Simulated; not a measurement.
**Molecular dynamics of NbRu (part 1 of 2)**

System: NbRu (Pm-3m, 4 atoms in the cell).
Method: DFT, r2SCAN, PAW with the program's default frozen-core files, scalar-relativistic, no spin polarisation.

The structure derives from an entry of the Crystallography Open Database. It belongs to a series of runs on one base structure; here: 15 steps of 2.0 fs from 800 K. Figures and captions count atoms from 1; the log counts them from 0 in places.

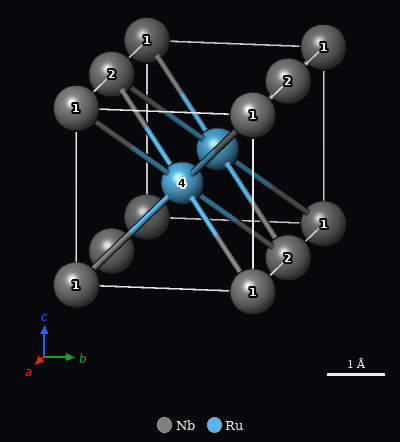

**Figure 1.** The input geometry (ball-and-stick view of the cell of the calculation, seen slightly off an axis; atoms are numbered from 1 in the order of the input). An atom can appear more than once, as a periodic image.

## Input
```yaml
crystal:
  lattice:
    - [6.368, 0.0, 0.0]
    - [0.0, 3.184, 0.0]
    - [0.0, 0.0, 3.184]
  atoms:
    - { symbol: Nb, position: [0.0, 0.0, 0.0] }
    - { symbol: Nb, position: [0.5, 0.0, 0.0] }
    - { symbol: Ru, position: [0.25, 0.5, 0.5] }
    - { symbol: Ru, position: [0.75, 0.5, 0.5] }
kpoints:
  mp_grid: { grid: [3, 6, 6] }
scf:
  occupations: { method: fermi_dirac, width: 0.08 }
hamiltonian:
  xc: r2scan
  pseudopotentials: { kind: paw }
output:
  forces: true
  stress: true
md:
  timestep: 2.0
  n_steps: 15
  ensemble: nve
  temperature: 800
  initial_velocities: maxwell_boltzmann
  seed: 857100
```

Command:
```bash
dft run input.yaml --threads 2 --pin off --max-ram 4096MiB --backend cpu --events-out ev --progress --plain --runs-dir out
```

## The program's output
```
Warning: md: disabling space-group detection — thermal motion breaks the input geometry's symmetry, so no spatial operation reduces the k-mesh or symmetrises the density; time reversal is kept, so that k and −k are solved as one point where they differ and the mesh holds both, and exact exchange and, on two spinor components, a DFT+U term hold to it where the run has them: on two components no moment then forms, and a state that bears one, which a typed moment (crystal.atoms[].spin; refused beside efield: under a hybrid functional) reaches, can lie lower, under hf by electronvolts; crystal.symmetry.detect: false (a key that needs symmetry detection or time reversal refuses this as the deck is read) with time_reversal: false beside it drops time reversal too
Warning: output.stress: scf.convergence.dr2_threshold = 4e-9 eV (the default of an md: trajectory) is looser than the 4e-10 eV advised for a printed stress (1e-10 eV for each atom of the cell: 4). What an SCF threshold leaves in a stress goes as its square root, and in the free energy as the threshold itself, and one threshold admits the most on a small cell: of the crystals measured, under no hybrid functional and no lock of the moments, on runs that ended without the residual-converged pass, on stresses that held no estimate of that error, the worst erred by over 100 MPa in a component at 1e-7 eV an atom and by under 5 at 1e-10. Set scf.convergence.dr2_threshold to 4e-10 eV or tighter. The threshold is an SCF's pass mark: one that does not reach it within its budget of iterations ends unconverged, or closes short of it on a stop that the run arms, and scf.convergence.dr2_threshold's page says what that costs each kind of run
Engine: dft, aarch64-unknown-linux-gnu
Pseudopotentials: kind: paw
Pseudopotential: Nb, paw, valence charge 13, recommended cutoff 500 eV (meta_gga), Nb.paw
Pseudopotential: Ru, paw, valence charge 16, recommended cutoff 500 eV (meta_gga), Ru.paw
Functional definition: r2SCAN
  parameter k0 = 0.174
  parameter k1 = 0.065
  parameter a1 = 4.9479
  exchange = r2scan_x(k0 = k0, k1 = k1, a1 = a1)
  correlation = r2scan_c
Crystal: 4 atoms, lattice volume = 64.558 Å³
Basis set: ecut = 500 eV, 1619 PW (Γ), exchange–correlation on 192×96×96 points (64 copies of the dense FFT grid, shifted against one another)
Bands: 35, of which v1, the nominal top of the filled ones, is band 29 counted from 1 (28 counted from 0)
Symmetry: 1 space group operations
k-points: 56 of 108 (time reversal used)
Non-local potential: Nb, projectors of the file, l = 0: 3, l = 1: 2, l = 2: 2, l = 3: 1
Non-local potential: Ru, projectors of the file, l = 0: 3, l = 1: 2, l = 2: 2, l = 3: 1
PAW form: soft (Blöchl's): semilocal exchange-correlation on the pseudo side does not see the compensation charge
PAW frozen core: Nb, regenerated for the run's functional (the file was generated under x = pbe(κ = 0.804, μ = 0.2195149727645171), c = pbe(β = 0.06672455060314922))
PAW frozen core: Ru, regenerated for the run's functional (the file was generated under x = pbe(κ = 0.804, μ = 0.2195149727645171), c = pbe(β = 0.06672455060314922))
PAW one-centre angular grid: Nb, 590 points (default); XC on 160 Gauss nodes
PAW one-centre angular grid: Ru, 590 points (default); XC on 160 Gauss nodes
Initial density: superposition of atomic densities (neutral atoms: chi_scale 0, normalization atom), corrected by the library's trained network
Initial wavefunctions: pseudopotential atomic-orbital guess
Functional: x = r2scan, c = r2scan; τ floored in thin density (d = 2e-4 eV/Å³)
SCF iter   1: F=—  HF=-20909.537516 eV  |F-HF|=—  |Δ(HF+E_count)|=         —  Δρ=1.63e-2  dr2=2.95e-1  dr2_τ=6.06e-2  ethr=1.77e-3  ⟨swp⟩=4.9  Hψ=6327  notcnv=0
preconditioner: auto → Kerker (q_TF=auto, 2.680 Å⁻¹)  [metal: Δε(μ)=0.046 eV  Ē_g=4.473 eV  σ=0.080 eV  W_gap=0.14  n_scr=16 (ndim 8)  ℏωp=23.6 eV  f_vac=0.000  D(μ)=5.36/eV (n_scr^D=54)]
SCF iter   2: F=—  HF=-20909.523022 eV  |F-HF|=—  |Δ(HF+E_count)|=   1.45e-2  Δρ=1.44e-2  dr2=1.45e-1  dr2_τ=3.73e-2  ethr=5.08e-4  ⟨swp⟩=2.0  Hψ=2651  notcnv=0
SCF iter   3: F=—  HF=-20909.514476 eV  |F-HF|=—  |Δ(HF+E_count)|=   8.55e-3  Δρ=5.65e-3  dr2=1.36e-2  dr2_τ=6.10e-4  ethr=2.49e-4  ⟨swp⟩=2.0  Hψ=2584  notcnv=0
SCF iter   4: F=—  HF=-20909.513413 eV  |F-HF|=—  |Δ(HF+E_count)|=   1.06e-3  Δρ=1.04e-3  dr2=2.79e-4  dr2_τ=3.20e-5  ethr=2.34e-5  ⟨swp⟩=2.1  Hψ=3039  notcnv=0
SCF iter   5: F=—  HF=-20909.513697 eV  |F-HF|=—  |Δ(HF+E_count)|=   2.84e-4  Δρ=3.02e-4  dr2=5.14e-5  dr2_τ=8.76e-6  ethr=4.81e-7  ⟨swp⟩=2.0  Hψ=3469  notcnv=0
SCF iter   6: F=—  HF=-20909.513711 eV  |F-HF|=—  |Δ(HF+E_count)|=   1.33e-5  Δρ=5.33e-5  dr2=1.38e-6  dr2_τ=1.19e-7  ethr=8.86e-8  ⟨swp⟩=2.5  Hψ=3389  notcnv=0
SCF iter   7: F=—  HF=-20909.513712 eV  |F-HF|=—  |Δ(HF+E_count)|=   1.50e-6  Δρ=6.90e-5  dr2=7.25e-6  dr2_τ=4.20e-7  ethr=2.38e-9  ⟨swp⟩=2.0  Hψ=3188  notcnv=0
SCF iter   8: F=—  HF=-20909.513712 eV  |F-HF|=—  |Δ(HF+E_count)|=   3.25e-7  Δρ=1.16e-5  dr2=1.51e-7  dr2_τ=1.28e-8  ethr=2.38e-9  ⟨swp⟩=2.0  Hψ=2397  notcnv=0
SCF iter   9: F=—  HF=-20909.513712 eV  |F-HF|=—  |Δ(HF+E_count)|=   6.90e-9  Δρ=3.52e-6  dr2=2.23e-8  dr2_τ=2.00e-9  ethr=2.60e-10  ⟨swp⟩=2.0  Hψ=2346  notcnv=0
SCF iter  10: F=-20909.513712 eV  HF=-20909.513712 eV  |F-HF|=1.63e-9  |Δ(HF+E_count)|=   1.08e-9  Δρ=1.50e-6  dr2=2.10e-9  dr2_τ=1.60e-10  ethr=6.90e-12  ⟨swp⟩=4.0  Hψ=6398  notcnv=0
SCF 1 converged in 10 iterations: F = -20909.513712 eV  dr2 = 2.10e-9
  greatest PAW one-centre occupation: 1.000 electrons in one spin orbital (limit 2), on the Nb atom at site 0 (counted from 0), in its partial waves of l = 0
md step     0: t =     0.00 fs  T =   800.0 K  F+E_penalty+E_count = -20909.51371169 eV  E_kin = 0.310224 eV  conserved = -20909.20348769 eV  P_inst = -4.3466 GPa  (10 SCF iters)
Initial density: handed on by an earlier stage of this run
Initial wavefunctions: those handed on with the density
iter 1 solved again at ethr=1.77e-6 eV; its pass at ethr=3.10e-3 eV (dr2=1.03e-3 eV) is discarded
SCF iter   1: F=—  HF=-20909.499049 eV  |F-HF|=—  |Δ(HF+E_count)|=         —  Δρ=1.96e-3  dr2=9.41e-4  dr2_τ=2.73e-2  ethr=1.77e-6  ⟨swp⟩=2.1  Hψ=10728  notcnv=0
preconditioner: auto → Kerker (q_TF=auto, 2.680 Å⁻¹)  [metal: Δε(μ)=0.124 eV  Ē_g=4.428 eV  σ=0.080 eV  W_gap=0.34  n_scr=16 (ndim 8)  ℏωp=23.6 eV  f_vac=0.000  D(μ)=5.66/eV (n_scr^D=60)]
SCF iter   2: F=—  HF=-20909.513265 eV  |F-HF|=—  |Δ(HF+E_count)|=   1.42e-2  Δρ=1.18e-3  dr2=3.20e-4  dr2_τ=3.48e-5  ethr=1.62e-6  ⟨swp⟩=2.0  Hψ=3708  notcnv=0
SCF iter   3: F=—  HF=-20909.513386 eV  |F-HF|=—  |Δ(HF+E_count)|=   1.21e-4  Δρ=6.30e-4  dr2=1.61e-4  dr2_τ=1.76e-5  ethr=5.52e-7  ⟨swp⟩=2.2  Hψ=2857  notcnv=0
SCF iter   4: F=—  HF=-20909.513461 eV  |F-HF|=—  |Δ(HF+E_count)|=   7.50e-5  Δρ=5.94e-4  dr2=5.08e-4  dr2_τ=3.32e-5  ethr=2.78e-7  ⟨swp⟩=2.2  Hψ=2838  notcnv=0  recentre
SCF iter   5: F=—  HF=-20909.513443 eV  |F-HF|=—  |Δ(HF+E_count)|=   1.83e-5  Δρ=1.11e-4  dr2=1.34e-5  dr2_τ=1.44e-6  ethr=2.78e-7  ⟨swp⟩=2.0  Hψ=2301  notcnv=0
SCF iter   6: F=—  HF=-20909.513444 eV  |F-HF|=—  |Δ(HF+E_count)|=   1.12e-6  Δρ=6.37e-5  dr2=3.20e-6  dr2_τ=3.97e-7  ethr=2.31e-8  ⟨swp⟩=2.2  Hψ=2517  notcnv=0
SCF iter   7: F=—  HF=-20909.513443 eV  |F-HF|=—  |Δ(HF+E_count)|=   3.81e-7  Δρ=3.16e-5  dr2=1.05e-6  dr2_τ=1.51e-7  ethr=5.51e-9  ⟨swp⟩=2.4  Hψ=2896  notcnv=0
SCF iter   8: F=—  HF=-20909.513443 eV  |F-HF|=—  |Δ(HF+E_count)|=   2.41e-8  Δρ=1.03e-5  dr2=5.40e-8  dr2_τ=1.72e-9  ethr=1.81e-9  ⟨swp⟩=1.6  Hψ=2384  notcnv=0
SCF iter   9: F=—  HF=-20909.513443 eV  |F-HF|=—  |Δ(HF+E_count)|=   4.49e-9  Δρ=2.94e-6  dr2=4.05e-9  dr2_τ=1.60e-10  ethr=9.31e-11  ⟨swp⟩=2.3  Hψ=3063  notcnv=0
SCF iter  10: F=-20909.513443 eV  HF=-20909.513443 eV  |F-HF|=6.55e-11  |Δ(HF+E_count)|=  4.66e-10  Δρ=6.37e-7  dr2=3.12e-10  dr2_τ=2.03e-11  ethr=6.90e-12  ⟨swp⟩=4.0  Hψ=6850  notcnv=0
SCF 2 converged in 10 iterations: F = -20909.513443 eV  dr2 = 3.12e-10
md step     1: t =     2.00 fs  T =   799.3 K  F+E_penalty+E_count = -20909.51344335 eV  E_kin = 0.309954 eV  conserved = -20909.20348894 eV  P_inst = -4.3391 GPa  (10 SCF iters)
[... from here on the SCF iterations and repeated set-up lines of each step are left out, up to the last step ...]
SCF 3 converged in 9 iterations: F = -20909.512624 eV  dr2 = 3.41e-9
md step     2: t =     4.00 fs  T =   797.2 K  F+E_penalty+E_count = -20909.51262387 eV  E_kin = 0.309130 eV  conserved = -20909.20349346 eV  P_inst = -4.3164 GPa  (9 SCF iters)
SCF 4 converged in 9 iterations: F = -20909.511207 eV  dr2 = 3.55e-9
md step     3: t =     6.00 fs  T =   793.5 K  F+E_penalty+E_count = -20909.51120679 eV  E_kin = 0.307706 eV  conserved = -20909.20350057 eV  P_inst = -4.2789 GPa  (9 SCF iters)
SCF 5 converged in 9 iterations: F = -20909.509119 eV  dr2 = 3.22e-9
md step     4: t =     8.00 fs  T =   788.1 K  F+E_penalty+E_count = -20909.50911875 eV  E_kin = 0.305610 eV  conserved = -20909.20350910 eV  P_inst = -4.2267 GPa  (9 SCF iters)
SCF 6 converged in 4 iterations: F = -20909.506271 eV  dr2 = 6.73e-10
md step     5: t =    10.00 fs  T =   780.7 K  F+E_penalty+E_count = -20909.50627113 eV  E_kin = 0.302753 eV  conserved = -20909.20351768 eV  P_inst = -4.1603 GPa  (4 SCF iters)
SCF 7 converged in 4 iterations: F = -20909.502574 eV  dr2 = 2.78e-9
md step     6: t =    12.00 fs  T =   771.2 K  F+E_penalty+E_count = -20909.50257364 eV  E_kin = 0.299048 eV  conserved = -20909.20352534 eV  P_inst = -4.0799 GPa  (4 SCF iters)
SCF 8 converged in 4 iterations: F = -20909.497946 eV  dr2 = 1.69e-10
md step     7: t =    14.00 fs  T =   759.2 K  F+E_penalty+E_count = -20909.49794622 eV  E_kin = 0.294415 eV  conserved = -20909.20353155 eV  P_inst = -3.9860 GPa  (4 SCF iters)
SCF 9 converged in 3 iterations: F = -20909.492328 eV  dr2 = 1.92e-9
md step     8: t =    16.00 fs  T =   744.7 K  F+E_penalty+E_count = -20909.49232770 eV  E_kin = 0.288792 eV  conserved = -20909.20353577 eV  P_inst = -3.8791 GPa  (3 SCF iters)
SCF 10 converged in 3 iterations: F = -20909.485681 eV  dr2 = 4.90e-10
md step     9: t =    18.00 fs  T =   727.6 K  F+E_penalty+E_count = -20909.48568089 eV  E_kin = 0.282143 eV  conserved = -20909.20353792 eV  P_inst = -3.7598 GPa  (3 SCF iters)
SCF 11 converged in 10 iterations: F = -20909.477995 eV  dr2 = 7.31e-10
md step    10: t =    20.00 fs  T =   707.8 K  F+E_penalty+E_count = -20909.47799472 eV  E_kin = 0.274456 eV  conserved = -20909.20353826 eV  P_inst = -3.6287 GPa  (10 SCF iters)
SCF 12 converged in 3 iterations: F = -20909.469284 eV  dr2 = 1.25e-9
md step    11: t =    22.00 fs  T =   685.3 K  F+E_penalty+E_count = -20909.46928403 eV  E_kin = 0.265747 eV  conserved = -20909.20353681 eV  P_inst = -3.4866 GPa  (3 SCF iters)
SCF 13 converged in 3 iterations: F = -20909.459588 eV  dr2 = 4.81e-10
md step    12: t =    24.00 fs  T =   660.3 K  F+E_penalty+E_count = -20909.45958777 eV  E_kin = 0.256054 eV  conserved = -20909.20353373 eV  P_inst = -3.3346 GPa  (3 SCF iters)
SCF 14 converged in 2 iterations: F = -20909.448966 eV  dr2 = 3.16e-9
md step    13: t =    26.00 fs  T =   632.9 K  F+E_penalty+E_count = -20909.44896646 eV  E_kin = 0.245437 eV  conserved = -20909.20352927 eV  P_inst = -3.1735 GPa  (2 SCF iters)
SCF 15 converged in 3 iterations: F = -20909.437499 eV  dr2 = 3.84e-10
md step    14: t =    28.00 fs  T =   603.4 K  F+E_penalty+E_count = -20909.43749941 eV  E_kin = 0.233976 eV  conserved = -20909.20352364 eV  P_inst = -3.0046 GPa  (3 SCF iters)
iter 1 solved again at ethr=1.37e-6 eV; its pass at ethr=3.10e-3 eV (dr2=7.96e-4 eV) is discarded
SCF iter   1: F=—  HF=-20909.414670 eV  |F-HF|=—  |Δ(HF+E_count)|=         —  Δρ=1.74e-3  dr2=7.00e-4  dr2_τ=2.04e-2  ethr=1.37e-6  ⟨swp⟩=2.7  Hψ=11213  notcnv=0
preconditioner: auto → Kerker (q_TF=auto, 2.680 Å⁻¹)  [metal: Δε(μ)=0.014 eV  Ē_g=4.456 eV  σ=0.080 eV  W_gap=0.05  n_scr=16 (ndim 8)  ℏωp=23.6 eV  f_vac=0.000  D(μ)=5.37/eV (n_scr^D=54)]
SCF iter   2: F=—  HF=-20909.425173 eV  |F-HF|=—  |Δ(HF+E_count)|=   1.05e-2  Δρ=1.01e-3  dr2=2.47e-4  dr2_τ=2.30e-5  ethr=1.21e-6  ⟨swp⟩=2.0  Hψ=3662  notcnv=0
SCF iter   3: F=—  HF=-20909.425249 eV  |F-HF|=—  |Δ(HF+E_count)|=   7.67e-5  Δρ=4.90e-4  dr2=7.69e-5  dr2_τ=1.10e-5  ethr=4.26e-7  ⟨swp⟩=2.5  Hψ=2951  notcnv=0
SCF iter   4: F=—  HF=-20909.425293 eV  |F-HF|=—  |Δ(HF+E_count)|=   4.40e-5  Δρ=3.69e-4  dr2=1.55e-4  dr2_τ=1.59e-5  ethr=1.33e-7  ⟨swp⟩=2.2  Hψ=3120  notcnv=0
SCF iter   5: F=—  HF=-20909.425283 eV  |F-HF|=—  |Δ(HF+E_count)|=   1.07e-5  Δρ=7.31e-5  dr2=3.89e-6  dr2_τ=3.36e-7  ethr=1.33e-7  ⟨swp⟩=2.1  Hψ=2397  notcnv=0
SCF iter   6: F=—  HF=-20909.425282 eV  |F-HF|=—  |Δ(HF+E_count)|=   4.53e-7  Δρ=7.05e-5  dr2=6.54e-6  dr2_τ=5.07e-7  ethr=6.71e-9  ⟨swp⟩=2.0  Hψ=3250  notcnv=0
SCF iter   7: F=—  HF=-20909.425282 eV  |F-HF|=—  |Δ(HF+E_count)|=   1.60e-7  Δρ=1.59e-5  dr2=2.78e-7  dr2_τ=3.45e-8  ethr=6.71e-9  ⟨swp⟩=2.0  Hψ=2191  notcnv=0
SCF iter   8: F=—  HF=-20909.425282 eV  |F-HF|=—  |Δ(HF+E_count)|=   6.48e-9  Δρ=6.49e-6  dr2=1.54e-8  dr2_τ=1.58e-9  ethr=4.79e-10  ⟨swp⟩=2.0  Hψ=2479  notcnv=0
SCF iter   9: F=-20909.425282 eV  HF=-20909.425282 eV  |F-HF|=7.57e-10  |Δ(HF+E_count)|=   2.09e-9  Δρ=1.87e-6  dr2=2.24e-9  dr2_τ=1.36e-10  ethr=6.90e-12  ⟨swp⟩=4.0  Hψ=7162  notcnv=0
SCF 16 converged in 9 iterations: F = -20909.425282 eV  dr2 = 2.24e-9
md step    15: t =    30.00 fs  T =   571.9 K  F+E_penalty+E_count = -20909.42528196 eV  E_kin = 0.221765 eV  conserved = -20909.20351725 eV  P_inst = -2.8292 GPa  (9 SCF iters)
iter 1 solved again at ethr=3.83e-12 eV; its pass at ethr=3.10e-3 eV (dr2=2.22e-9 eV) is discarded
SCF iter   1: F=—  HF=-20909.425282 eV  |F-HF|=—  |Δ(HF+E_count)|=         —  Δρ=1.87e-6  dr2=2.24e-9  dr2_τ=1.36e-10  ethr=3.83e-12  ⟨swp⟩=1.0  Hψ=7740  notcnv=0
preconditioner: auto → Kerker (q_TF=auto, 2.680 Å⁻¹)  [metal: Δε(μ)=0.014 eV  Ē_g=4.457 eV  σ=0.080 eV  W_gap=0.04  n_scr=16 (ndim 8)  ℏωp=23.6 eV  f_vac=0.000  D(μ)=5.38/eV (n_scr^D=54)]
SCF iter   2: F=-20909.425282 eV  HF=-20909.425282 eV  |F-HF|=6.88e-10  |Δ(HF+E_count)|=  2.47e-10  Δρ=1.34e-6  dr2=1.39e-9  dr2_τ=1.58e-10  ethr=3.83e-12  ⟨swp⟩=3.0  Hψ=5484  notcnv=0
SCF 17 converged in 2 iterations: F = -20909.425282 eV  dr2 = 1.39e-9
```

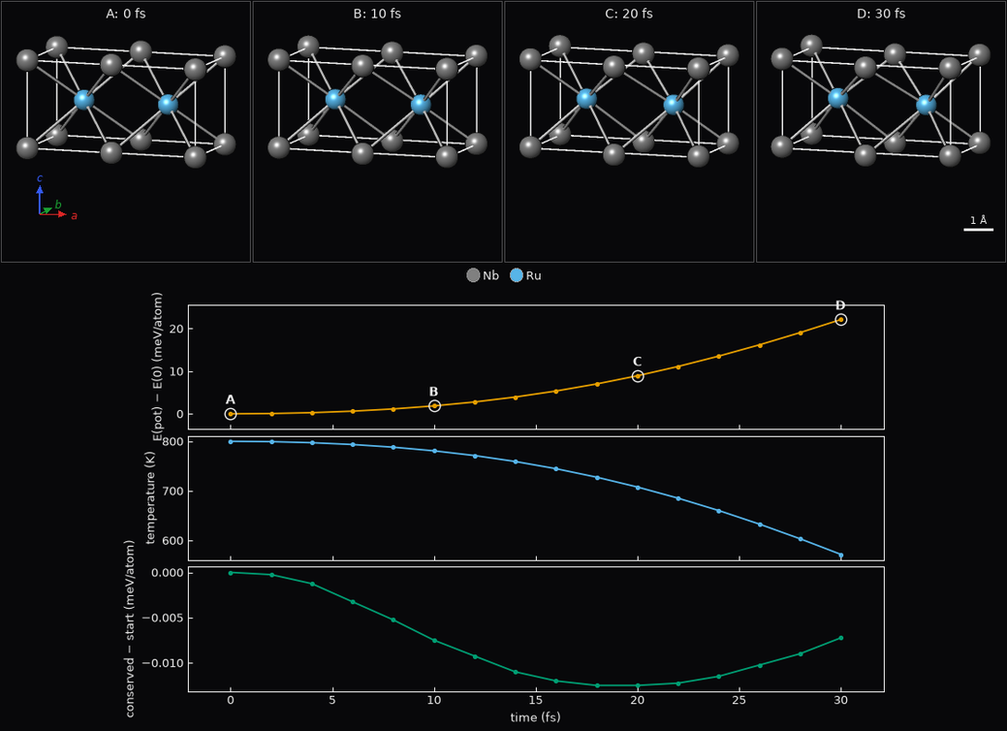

**Figure 2.** Frames of the molecular dynamics (ball-and-stick, simulation cell, seen slightly off an axis) above the curves, on which the letters mark them. The trajectory kept here has 16 frames over 30 fs. The temperature starts at 800 K, ranges from 572 to 800 K and averages 667 K over the second half. The potential energy ends 22.1 meV/atom above its first value. The conserved quantity stays within 0.013 meV/atom. With the common drift removed, the root-mean-square displacement is 0.11 Å.

The run behind this (4 atoms in its input) needed 3.7 min of wall time on 2 threads of Arm Neoverse V1, with a peak memory of 0.61 GiB. The host was shared, so the time is rough. The program was a development build.
